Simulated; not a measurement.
# Na₂− (doublet): one geometry, many settings at distance Na1–Na2 = 3.798 Å

Aim: run Na₂− (doublet) at one geometry under a spread of methods and options, and see what each costs and gives.

Program: an electronic-structure code, Gaussian basis. Level of theory: the settings change from run to run. These are calculated values, not measurements.

51 further runs of the same task are left out: 22 for a known fault of the program, 25 that didn't finish, 4 set aside as unsound or not needed. Runs told in other sessions of the task aren't counted.

**1. What is computed**

The geometry derives from a PBE0/def2-TZVPD stationary point (not a proven minimum). One bond is set to the value named and the two fragments are kept rigid.

2 atoms, charge -1, spin multiplicity 2.

Atoms are counted from 1 here; the program's logs count them from 0.

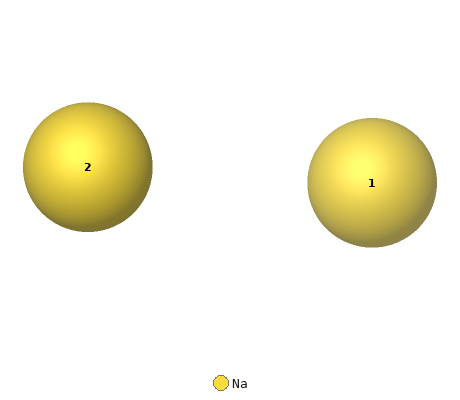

The structure; sodium yellow; atoms are numbered from 1 in the order of the file.

**2. MRCISD+Q(relaxed)(1,6)/def2-mTZVP**

Input file in.yaml:

```yaml
crystal:
  periodic: [false, false, false]
  atoms:
    - {symbol: Na, position_ang: [0.000000, 0.000000, 0.000000]}
    - {symbol: Na, position_ang: [0.000000, 0.000000, 3.798000]}
basis:
  gaussian: {orbitals: def2-mTZVP}
total_charge: -1
magnetization: {spin_polarized: false, initial_magnetization: 1}
correlation: {method: fic_mrcisd_q_relaxed, electrons: outside_noble_gas, active_space: {window: {electrons: 1, orbitals: 6}, states: [{multiplicity: 2, weights: [1, 1, 1]}]}}
```

The run is started by

```console
> dft run in.yaml --threads 1 --pin off --events-out ev --progress --plain --max-ram 2393MiB
```

What it wrote:

```text
Functional definition: HF
  name "HF"
  cite "Fock, Z. Phys. 61, 126 (1930) doi:10.1007/BF01340294"
  parent pbe
  exchange = exact_x
  correlation = 0
483 factors; integrals over basis functions are off by at most 1.6e-7 eV
mean field evaluation 1: about -8808.4578 eV, gradient 1.0e0 eV
mean field evaluation 2: about -8808.4573 eV, gradient 1.1e0 eV
mean field evaluation 4: about -8808.4802 eV, gradient 3.8e-1 eV
mean field evaluation 8: about -8808.4817 eV, gradient 2.4e-5 eV
mean field evaluation 16: about -8808.5036 eV, gradient 2.3e-1 eV
mean field evaluation 32: about -8808.4578 eV, gradient 1.0e0 eV
mean field evaluation 64: about -8808.3567 eV, gradient 1.5e0 eV
mean field -8808.50746163 eV, -323.7066785941 hartree, gradient 3.8e-6 eV, S^2 0.750000; 7 other end points of the search recorded, 0 dependent functions left out
reference -8808.48172027 eV, -323.7057326167 hartree; 12, 11 occupied and 16, 17 virtual orbitals, 483 factors
state -8808.47789786 eV, -323.7055921456 hartree
state -8806.75825258 eV, -323.6423963470 hartree
state -8806.75825258 eV, -323.6423963470 hartree
contracted CI cycle   1: correlation 0.00000000 eV, 0.0000000000 hartree, residual 2.55e0 eV
contracted CI cycle   2: correlation -0.79148077 eV, -0.0290863819 hartree, residual 9.98e-1 eV
contracted CI cycle   3: correlation -0.88655111 eV, -0.0325801523 hartree, residual 4.25e-1 eV
contracted CI cycle   4: correlation -0.90440719 eV, -0.0332363513 hartree, residual 1.83e-1 eV
contracted CI cycle   5: correlation -0.90816996 eV, -0.0333746306 hartree, residual 7.82e-2 eV
contracted CI cycle   6: correlation -0.90884502 eV, -0.0333994383 hartree, residual 4.30e-2 eV
contracted CI cycle   7: correlation -0.90915554 eV, -0.0334108500 hartree, residual 2.98e-2 eV
contracted CI cycle   8: correlation -0.90925541 eV, -0.0334145198 hartree, residual 2.02e-2 eV
contracted CI cycle   9: correlation -0.90927903 eV, -0.0334153879 hartree, residual 7.62e-3 eV
contracted CI cycle  10: correlation -0.90928393 eV, -0.0334155682 hartree, residual 3.67e-3 eV
contracted CI cycle  11: correlation -0.90928478 eV, -0.0334155994 hartree, residual 1.82e-3 eV
contracted CI cycle  12: correlation -0.90928490 eV, -0.0334156039 hartree, residual 5.84e-4 eV
state -8808.47789786 eV, -323.7055921456 hartree; corrected -8809.53704649 eV, -323.7445151397 hartree
contracted CI cycle   1: correlation 0.00000000 eV, 0.0000000000 hartree, residual 2.35e0 eV
contracted CI cycle   2: correlation -0.79417420 eV, -0.0291853636 hartree, residual 1.03e0 eV
contracted CI cycle   3: correlation -0.95151069 eV, -0.0349673731 hartree, residual 6.44e-1 eV
contracted CI cycle   4: correlation -0.99515830 eV, -0.0365713929 hartree, residual 4.73e-1 eV
contracted CI cycle   5: correlation -1.00509804 eV, -0.0369366717 hartree, residual 2.68e-1 eV
contracted CI cycle   6: correlation -1.00763599 eV, -0.0370299396 hartree, residual 8.61e-2 eV
contracted CI cycle   7: correlation -1.00822568 eV, -0.0370516104 hartree, residual 5.88e-2 eV
contracted CI cycle   8: correlation -1.00846432 eV, -0.0370603800 hartree, residual 4.96e-2 eV
contracted CI cycle   9: correlation -1.00860948 eV, -0.0370657147 hartree, residual 3.33e-2 eV
contracted CI cycle  10: correlation -1.00865228 eV, -0.0370672878 hartree, residual 1.48e-2 eV
contracted CI cycle  11: correlation -1.00866225 eV, -0.0370676538 hartree, residual 7.64e-3 eV
contracted CI cycle  12: correlation -1.00866426 eV, -0.0370677280 hartree, residual 2.72e-3 eV
contracted CI cycle  13: correlation -1.00866450 eV, -0.0370677366 hartree, residual 1.02e-3 eV
contracted CI cycle  14: correlation -1.00866453 eV, -0.0370677377 hartree, residual 3.17e-4 eV
contracted CI cycle  15: correlation -1.00866453 eV, -0.0370677379 hartree, residual 8.29e-5 eV
contracted CI cycle  16: correlation -1.00866453 eV, -0.0370677379 hartree, residual 2.85e-5 eV
contracted CI cycle   1: correlation 0.00000000 eV, 0.0000000000 hartree, residual 2.35e0 eV
contracted CI cycle   2: correlation -0.79417420 eV, -0.0291853636 hartree, residual 1.03e0 eV
contracted CI cycle   3: correlation -0.95151069 eV, -0.0349673731 hartree, residual 6.44e-1 eV
contracted CI cycle   4: correlation -0.99515830 eV, -0.0365713929 hartree, residual 4.73e-1 eV
contracted CI cycle   5: correlation -1.00509804 eV, -0.0369366717 hartree, residual 2.68e-1 eV
contracted CI cycle   6: correlation -1.00763599 eV, -0.0370299396 hartree, residual 8.61e-2 eV
contracted CI cycle   7: correlation -1.00822568 eV, -0.0370516104 hartree, residual 5.88e-2 eV
contracted CI cycle   8: correlation -1.00846432 eV, -0.0370603800 hartree, residual 4.96e-2 eV
contracted CI cycle   9: correlation -1.00860948 eV, -0.0370657147 hartree, residual 3.33e-2 eV
contracted CI cycle  10: correlation -1.00865228 eV, -0.0370672878 hartree, residual 1.48e-2 eV
contracted CI cycle  11: correlation -1.00866225 eV, -0.0370676538 hartree, residual 7.64e-3 eV
contracted CI cycle  12: correlation -1.00866426 eV, -0.0370677280 hartree, residual 2.72e-3 eV
contracted CI cycle  13: correlation -1.00866450 eV, -0.0370677366 hartree, residual 1.02e-3 eV
contracted CI cycle  14: correlation -1.00866453 eV, -0.0370677377 hartree, residual 3.17e-4 eV
contracted CI cycle  15: correlation -1.00866453 eV, -0.0370677379 hartree, residual 8.29e-5 eV
contracted CI cycle  16: correlation -1.00866453 eV, -0.0370677379 hartree, residual 2.85e-5 eV
state -8806.75825258 eV, -323.6423963470 hartree; corrected -8808.12124976 eV, -323.6924855696 hartree
state -8806.75825258 eV, -323.6423963470 hartree; corrected -8808.12124976 eV, -323.6924855696 hartree
WARN: 3 active orbitals are nearly empty or full. The corrections depend on them more than the energy does, and are more stable in an active space without them
Total energy: -8808.59318200 eV, -323.7098287596 hartree
```

Run time: 2.2 s. Hardware: 1 thread of Arm Neoverse V1, shared host.

From the report: 4 determinants; active occupations (of the averaged states) 0.33, 0.33, 0.33, 0.00, 0.00, 0.00. The report marks this result as in doubt.

**3. CASCI(3,4)/def2-mTZVP**

Input file in.yaml:

```yaml
crystal:
  periodic: [false, false, false]
  atoms:
    - {symbol: Na, position_ang: [0.000000, 0.000000, 0.000000]}
    - {symbol: Na, position_ang: [0.000000, 0.000000, 3.798000]}
basis:
  gaussian: {orbitals: def2-mTZVP}
total_charge: -1
magnetization: {spin_polarized: false, initial_magnetization: 1}
correlation: {active_space: {window: {electrons: 3, orbitals: 4}, fixed_orbitals: true}}
output: {forces: true}
```

Launched as before.

What it wrote:

```text
Functional definition: HF
  name "HF"
  cite "Fock, Z. Phys. 61, 126 (1930) doi:10.1007/BF01340294"
  parent pbe
  exchange = exact_x
  correlation = 0
320 factors; integrals over basis functions are off by at most 6.6e-5 eV
mean field evaluation 1: about -8808.4555 eV, gradient 1.1e0 eV
mean field evaluation 2: about -8808.4565 eV, gradient 1.1e0 eV
mean field evaluation 4: about -8808.4817 eV, gradient 8.1e-2 eV
mean field evaluation 8: about -8808.4817 eV, gradient 1.3e-6 eV
mean field evaluation 16: about -8808.5030 eV, gradient 2.1e-1 eV
mean field evaluation 32: about -8808.4816 eV, gradient 4.4e-2 eV
mean field -8808.50744958 eV, -323.7066781512 hartree, gradient 2.3e-6 eV, S^2 0.750000; 7 other end points of the search recorded, 0 dependent functions left out
reference -8808.50744958 eV, -323.7066781512 hartree; 12, 11 occupied and 16, 17 virtual orbitals, 320 factors
state -8808.81064488 eV, -323.7178203732 hartree
the calculation of the forces begins
WARN: the results are in doubt because the space or a class takes a part of the degenerate orbitals at 4.9540 eV
Total energy: -8808.81064488 eV, -323.7178203732 hartree
Atom 0 at     0.000000     0.000000     0.000000 Å, force     0.000000     0.000000     0.008986 eV/Å
Atom 1 at     0.000000     0.000000     3.798000 Å, force    -0.000000    -0.000000    -0.008986 eV/Å
Dipole moment:     0.000000     0.000000     0.074975 e Å
In doubt: the space or a class takes a part of the degenerate orbitals at 4.9540 eV
```

Run time: 0.36 s. Hardware: 1 thread of Arm Neoverse V1, shared host.

From the report: 12 determinants; active occupations 1.89, 1.00, 0.07, 0.04. Mind the lines of doubt at the end of the log.

**4. CASCI(3,9)/def2-mTZVP**

Edit in.yaml of step 3 so:

```diff
@@ -9,3 +9,3 @@
 magnetization: {spin_polarized: false, initial_magnetization: 1}
-correlation: {active_space: {window: {electrons: 3, orbitals: 4}, fixed_orbitals: true}}
-output: {forces: true}
+correlation: {active_space: {window: {electrons: 3, orbitals: 9}, fixed_orbitals: true}}
+accuracy: high
```

Launched as before.

What it wrote:

```text
Functional definition: HF
  name "HF"
  cite "Fock, Z. Phys. 61, 126 (1930) doi:10.1007/BF01340294"
  parent pbe
  exchange = exact_x
  correlation = 0
492 factors; integrals over basis functions are off by at most 3.7e-9 eV
mean field evaluation 1: about -8808.4578 eV, gradient 1.0e0 eV
mean field evaluation 2: about -8808.4573 eV, gradient 1.1e0 eV
mean field evaluation 4: about -8808.4802 eV, gradient 3.8e-1 eV
mean field evaluation 8: about -8808.4817 eV, gradient 2.4e-5 eV
mean field evaluation 16: about -8808.4817 eV, gradient 1.6e-4 eV
mean field evaluation 32: about -8808.5075 eV, gradient 1.3e-3 eV
mean field evaluation 64: about -8808.4817 eV, gradient 4.2e-8 eV
mean field -8808.50746163 eV, -323.7066785942 hartree, gradient 7.0e-8 eV, S^2 0.750000; 7 other end points of the search recorded, 0 dependent functions left out
reference -8808.50746163 eV, -323.7066785942 hartree; 12, 11 occupied and 16, 17 virtual orbitals, 492 factors
state -8809.37939266 eV, -323.7387214686 hartree
Total energy: -8809.37939266 eV, -323.7387214686 hartree
```

Run time: 0.45 s. Hardware: 1 thread of Arm Neoverse V1, shared host.

From the report: 100 determinants; active occupations 1.81, 0.97, 0.08, 0.04, 0.04, 0.02, 0.02, 0.01, 0.01.

**5. CISD/def2-SVPD**

Input file in.yaml:

```yaml
crystal:
  periodic: [false, false, false]
  atoms:
    - {symbol: Na, position_ang: [0.000000, 0.000000, 0.000000]}
    - {symbol: Na, position_ang: [0.000000, 0.000000, 3.798000]}
basis:
  gaussian: {orbitals: def2-SVPD}
total_charge: -1
magnetization: {spin_polarized: false, initial_magnetization: 1}
correlation: {active_space: {ras: {orbitals: [1, 1, 24], electrons: 3, max_holes: 2, max_particles: 2}, fixed_orbitals: true}}
```

Same command.

What it wrote:

```text
Functional definition: HF
  name "HF"
  cite "Fock, Z. Phys. 61, 126 (1930) doi:10.1007/BF01340294"
  parent pbe
  exchange = exact_x
  correlation = 0
318 factors; integrals over basis functions are off by at most 1.1e-3 eV
mean field evaluation 1: about -8805.1847 eV, gradient 1.2e0 eV
mean field evaluation 2: about -8805.2510 eV, gradient 1.1e0 eV
mean field evaluation 4: about -8805.2778 eV, gradient 2.7e-1 eV
mean field evaluation 8: about -8805.2799 eV, gradient 5.8e-4 eV
mean field evaluation 16: about -8805.3149 eV, gradient 2.5e-1 eV
mean field evaluation 32: about -8805.2798 eV, gradient 1.8e-4 eV
mean field evaluation 64: about -8805.2769 eV, gradient 1.3e-1 eV
mean field evaluation 96: about -8805.2569 eV, gradient 6.3e-1 eV
mean field evaluation 128: about -8805.3347 eV, gradient 3.0e-1 eV
mean field -8805.33982101 eV, -323.5902699482 hartree, gradient 6.3e-6 eV, S^2 0.750000; 13 other end points of the search recorded, 0 dependent functions left out
reference -8805.33982101 eV, -323.5902699482 hartree; 12, 11 occupied and 24, 25 virtual orbitals, 318 factors
state -8806.25654449 eV, -323.6239589149 hartree
Total energy: -8806.25654449 eV, -323.6239589149 hartree
```

Wall time 0.72 s (1 thread of Arm Neoverse V1, shared host).

From the report: 556 determinants.

**6. The runs in one table**

 † marks a result that the program doubts.

```
                                                       level         correlated  functions  energy (eV)    time
MRCISD+Q(relaxed)(1,6)/def2-mTZVP (mean of several states) †  outside noble gas         28   -8808.5932   2.2 s
                                     CASCI(3,4)/def2-mTZVP †                            28   -8808.8106  0.36 s
                                       CASCI(3,9)/def2-mTZVP                            28   -8809.3794  0.45 s
                                              CISD/def2-SVPD  outside noble gas         36   -8806.2565  0.72 s
```

**7. Outcome**

| quantity | value |
| --- | --- |
| runs | 4 |
| quickest | CASCI(3,4)/def2-mTZVP †, 0.36 s |
| slowest | MRCISD+Q(relaxed)(1,6)/def2-mTZVP (mean of several states) †, 2.2 s |

In words: Total energies in different bases, with other cores or another treatment of relativity can't be set against each other. MRCISD+Q(relaxed)(1,6)/def2-mTZVP (mean of several states) † took 6 times as long as CASCI(3,4)/def2-mTZVP †; the jobs differ in more than the method.
